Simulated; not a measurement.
# Single-point calculation of CsSnI3

CsSnI3 (Pm-3m, 5 atoms in the cell), computed with DFT r2SCAN, scalar-relativistic, plane waves, PAW, no spin polarisation.

The structure derives from an entry of the Crystallography Open Database.

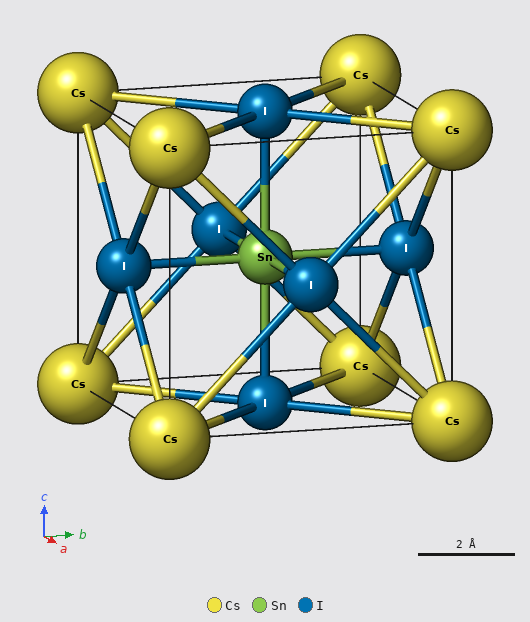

*The structure (ball-and-stick view of the cell of the calculation, seen slightly off an axis). An atom can appear more than once, as a periodic image.*

Near neighbours in the periodic cell (some may lie outside the picture): Cs has 12 I at 4.39 Å; Sn has 6 I at 3.10 Å; I has 4 Cs at 4.39 Å and 2 Sn at 3.10 Å.

**The input**
```yaml
crystal:
  lattice:
    - [6.2057, 0.0, 0.0]
    - [0.0, 6.2057, 0.0]
    - [0.0, 0.0, 6.2057]
  atoms:
    - { symbol: Cs, position: [0.0, 0.0, 0.0] }
    - { symbol: Sn, position: [0.5, 0.5, 0.5] }
    - { symbol: I, position: [0.0, 0.5, 0.5] }
    - { symbol: I, position: [0.5, 0.0, 0.5] }
    - { symbol: I, position: [0.5, 0.5, 0.0] }
basis:
  ecutwfc: 500
  fft_grid_basis: typed
kpoints:
  mp_grid: { grid: [4, 4, 4] }
hamiltonian:
  xc: r2scan
  pseudopotentials: { kind: paw }
scf:
  occupations: { method: gaussian, width: 0.05 }
output:
  forces: true
  stress: true
  eigenvalues: true
  bader: true
  write_density: true
  volumetric_format: npy
  elf: true
```

Hardware: 2 threads of Arm Neoverse N1, 98 GiB of memory available, shared host.

Launch command:
```bash
dft run input.yaml --threads 2 --pin off --max-ram 4096MiB --backend cpu --events-out ev --progress --plain --runs-dir out
```

**Output**
```
Engine: dft, aarch64-unknown-linux-gnu
Pseudopotentials: kind: paw
Pseudopotential: Cs, paw, valence charge 9, recommended cutoff 500 eV (meta_gga), Cs.paw
Pseudopotential: Sn, paw, valence charge 14, recommended cutoff 500 eV (meta_gga), Sn.paw
Pseudopotential: I, paw, valence charge 17, recommended cutoff 500 eV (meta_gga), I.paw
Functional definition: r2SCAN
  parameter k0 = 0.174
  parameter k1 = 0.065
  parameter a1 = 4.9479
  exchange = r2scan_x(k0 = k0, k1 = k1, a1 = a1)
  correlation = r2scan_c
Crystal: 5 atoms, lattice volume = 238.986 Å³
Basis set: ecut = 500 eV, 6043 PW (Γ), exchange–correlation on 192×192×192 points (64 copies of the dense FFT grid, shifted against one another)
Bands: 45, of which v1, the nominal top of the filled ones, is band 37 counted from 1 (36 counted from 0)
Symmetry: 48 space group operations
Space group: Pm-3m (ITA 221), of the structure as read, at distance tolerance 6.2e-5 Å
k-points: 10 of 64
Non-local potential: Cs, projectors of the file, l = 0: 3, l = 1: 2, l = 2: 2, l = 3: 2
Non-local potential: Sn, projectors of the file, l = 0: 2, l = 1: 2, l = 2: 2, l = 3: 2
Non-local potential: I, projectors of the file, l = 0: 2, l = 1: 2, l = 2: 2, l = 3: 2
PAW form: soft (Blöchl's): semilocal exchange-correlation on the pseudo side does not see the compensation charge
PAW frozen core: Cs, regenerated for the run's functional (the file was generated under x = pbe(κ = 0.804, μ = 0.2195149727645171), c = pbe(β = 0.06672455060314922))
PAW frozen core: Sn, regenerated for the run's functional (the file was generated under x = pbe(κ = 0.804, μ = 0.2195149727645171), c = pbe(β = 0.06672455060314922))
PAW frozen core: I, regenerated for the run's functional (the file was generated under x = pbe(κ = 0.804, μ = 0.2195149727645171), c = pbe(β = 0.06672455060314922))
PAW one-centre angular grid: Cs, 302 points (default); XC on 160 Gauss nodes
PAW one-centre angular grid: Sn, 590 points (default); XC on 249 of its mesh's 2787 points in the sphere
PAW one-centre angular grid: I, 590 points (default); XC on 160 Gauss nodes
Initial density: superposition of atomic densities (neutral atoms: chi_scale 0, normalization atom), corrected by the library's trained network
Initial wavefunctions: pseudopotential atomic-orbital guess
Functional: x = r2scan, c = r2scan; τ floored in thin density (d = 2e-4 eV/Å³)
SCF iter   1: F=—  HF=-34313.818371 eV  |F-HF|=—  |Δ(HF+E_count)|=         —  Δρ=2.72e-3  dr2=1.82e-2  dr2_τ=2.08e-3  ethr=1.77e-3  ⟨swp⟩=10.5  Hψ=2209  notcnv=0
preconditioner: auto → Resta (q_TF=auto, 2.244 Å⁻¹)  ε∞=2.7  [insulator: Δε(μ)=0.390 eV  Ē_g=10.294 eV  σ=0.050 eV  W_gap=1.00  n_scr=32 (ndim 8)  ℏωp=13.6 eV  f_vac=0.142  D(μ)=0.00/eV (n_scr^D=0)  ε∞_Penn≈2.7]
SCF iter   2: F=—  HF=-34313.836168 eV  |F-HF|=—  |Δ(HF+E_count)|=   1.78e-2  Δρ=1.37e-3  dr2=6.09e-3  dr2_τ=1.22e-4  ethr=2.46e-5  ⟨swp⟩=2.2  Hψ=810  notcnv=0  defer=22
SCF iter   3: F=—  HF=-34313.835562 eV  |F-HF|=—  |Δ(HF+E_count)|=   6.06e-4  Δρ=3.66e-4  dr2=2.16e-4  dr2_τ=1.42e-5  ethr=8.23e-6  ⟨swp⟩=3.1  Hψ=738  notcnv=0  defer=22
SCF iter   4: F=—  HF=-34313.835517 eV  |F-HF|=—  |Δ(HF+E_count)|=   4.42e-5  Δρ=1.07e-4  dr2=2.14e-5  dr2_τ=1.00e-6  ethr=2.92e-7  ⟨swp⟩=2.0  Hψ=637  notcnv=0  defer=22
SCF iter   5: F=—  HF=-34313.835509 eV  |F-HF|=—  |Δ(HF+E_count)|=   8.43e-6  Δρ=2.43e-5  dr2=1.97e-6  dr2_τ=2.85e-8  ethr=2.89e-8  ⟨swp⟩=2.0  Hψ=640  notcnv=0  defer=22
SCF iter   6: F=-34313.835510 eV  HF=-34313.835510 eV  |F-HF|=2.56e-8  |Δ(HF+E_count)|=   1.27e-6  Δρ=5.55e-6  dr2=9.21e-8  dr2_τ=2.53e-9  ethr=1.35e-10  ⟨swp⟩=11.8  Hψ=2342  notcnv=0
SCF 1 converged in 6 iterations: F = -34313.835510 eV  dr2 = 9.21e-8
  greatest PAW one-centre occupation: 0.999 electrons in one spin orbital (limit 2), on the I atom at site 3 (counted from 0), in its partial waves of l = 2
SCF converged after 6 iterations
Free energy (F): -34313.835510 eV
Harris-Foulkes:  -34313.835510 eV  (|F-HF|=2.56e-8)
Internal energy: -34313.835510 eV  (E = F + TS)
E sigma→0 (E₀):  -34313.835510 eV
Fermi energy:    5.468557 eV
--- Per-component energies (eV) ---
  E_band       = -1483.291331
  E_kinetic    = 891.921342
  E_local      = -8812.163608  (includes V_loc(G=0)·N_el)
  E_nonlocal   = -275.929738
  E_hartree    = 4497.900514
  E_xc         = -901.027428
  E_vxc        = -662.400967  (∫ρ·V_xc dr)
  E_paw        = -23763.978288  (= ΣΔE_a)
  E_vpaw       = -1658.806927  (= ΣTr[D̂ρ^β])
  E_aug_tail   = -0.000082  (compensation charges beyond the density's cutoff)
  E_vtau       = 38.275698  (kinetic-family band-sum trace: ∫τ·v_τ [+ j·A + Jᵃ·Aᵃ] dr)
  E_ewald      = -5951.562581
  E_core_change = 1.004358  (= ΣΔE_core)
  E_smearing   = -0.000000  (= −TS)
  E_closure    = 0.000000  (closes the sum)
  Σ components = -34313.835510   (vs F -34313.835510, Δ=0.00e0)
--- Forces (eV/Å), atoms counted from 1 ---
  atom   1  Cs    -0.00000000     0.00000000     0.00000000
  atom   2  Sn     0.00000000    -0.00000000     0.00000000
  atom   3  I      0.00000000     0.00000000     0.00000000
  atom   4  I      0.00000000    -0.00000000     0.00000000
  atom   5  I      0.00000000    -0.00000000     0.00000000
  max |Σ_I F_I| component: 2.35e-28 eV/Å
--- Stress (GPa, compression-positive) ---
        0.325991       0.000000       0.000000
        0.000000       0.325991       0.000000
        0.000000       0.000000       0.325991
  P = ⅓ Tr σ = 0.3260 GPa (3.260 kbar)
--- Band table (eV; the first three rows and the last of 10) ---
  k-point 0: bands = ["-41.0649", "-41.0646", "-41.0646", "-41.0262", "-41.0262", "-41.0262", "-41.0255", "-41.0255", "-41.0255", "-40.9261", "-40.9261", "-40.9261", "-40.9251", "-40.9251", "-40.9248", "-17.8580", "-17.7779", "-17.7779", "-17.7576", "-17.7576", "-17.7576", "-8.6475", "-7.8704", "-7.8704", "-4.2937", "-4.2937", "-4.2937", "-1.1343", "0.1939", "0.1939", "0.1939", "2.6275", "2.6275", "2.6275", "2.7880", "2.7880", "2.7880", "7.7762", "8.5530", "8.5530", "8.9486", "8.9486", "8.9486", "10.2076", "10.2076"]
  k-point 1: bands = ["-41.0649", "-41.0646", "-41.0646", "-41.0262", "-41.0261", "-41.0261", "-41.0256", "-41.0256", "-41.0255", "-40.9261", "-40.9261", "-40.9261", "-40.9251", "-40.9251", "-40.9249", "-17.8578", "-17.7779", "-17.7772", "-17.7577", "-17.7577", "-17.7576", "-8.5649", "-7.9715", "-7.8687", "-4.2902", "-4.2902", "-4.2829", "-1.7838", "0.2504", "0.2504", "1.3103", "2.5209", "2.5209", "2.5454", "2.7129", "2.7129", "2.8216", "8.2534", "8.4007", "8.9296", "9.0578", "9.1636", "9.4549", "9.4549", "10.1303"]
  k-point 2: bands = ["-41.0648", "-41.0647", "-41.0646", "-41.0262", "-41.0259", "-41.0259", "-41.0258", "-41.0258", "-41.0255", "-40.9261", "-40.9261", "-40.9261", "-40.9251", "-40.9250", "-40.9249", "-17.8576", "-17.7779", "-17.7764", "-17.7578", "-17.7578", "-17.7576", "-8.4362", "-8.1190", "-7.8671", "-4.2866", "-4.2866", "-4.2736", "-2.1350", "0.3125", "0.3125", "1.9125", "2.3872", "2.3872", "2.4681", "2.6661", "2.6661", "3.5122", "6.4231", "9.3219", "9.4288", "9.7424", "9.7510", "9.8295", "9.8295", "9.8352"]
  k-point 9: bands = ["-41.0647", "-41.0647", "-41.0647", "-41.0259", "-41.0259", "-41.0259", "-41.0258", "-41.0258", "-41.0258", "-40.9261", "-40.9260", "-40.9260", "-40.9250", "-40.9250", "-40.9250", "-17.8568", "-17.7756", "-17.7756", "-17.7580", "-17.7580", "-17.7580", "-8.1108", "-8.1108", "-8.1108", "-4.3139", "-4.3139", "-4.3139", "-3.6526", "1.6668", "1.6668", "1.6668", "2.4282", "2.4282", "3.2442", "3.2442", "3.2442", "5.2605", "5.6830", "5.6830", "5.6830", "8.5854", "9.5487", "9.5487", "9.5487", "10.7742"]
--- Bader charges: 5 sites ---
  site symbol  charge [e]  shift [e]
     0     Cs      0.8820     0.0000
     1     Sn      0.9940     0.0000
     2      I     -0.6253     0.0000
     3      I     -0.6253     0.0000
     4      I     -0.6253     0.0000
  estimated error of the sums over rays = 3.8e-4 e
```

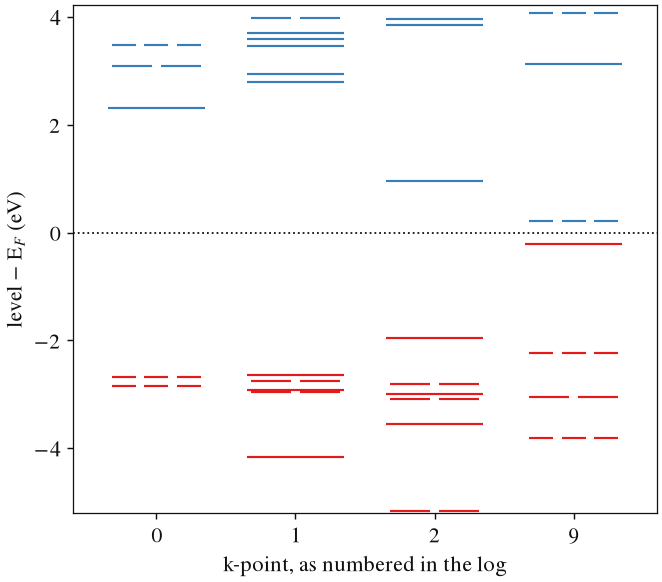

*Kohn–Sham levels near the Fermi level (dotted) at the few k-points that the log prints; levels within 0.02 eV of each other stand side by side.*

Among these points the highest filled and lowest empty levels are 0.42 eV apart, which is the gap on the mesh.

**Key numbers**

```csv
quantity,value
outcome,converged
space group (tolerance 0.01 Å),Pm-3m (221)
electrons treated,74
free energy,−34313.8355 eV
Fermi energy,5.469 eV
gap on the k-point mesh,0.42 eV
pressure,0.33 GPa
largest force (length of the vector),under 0.001 eV/Å
wall time,37 s (CPU time 73 s)
peak memory,0.99 GiB
```
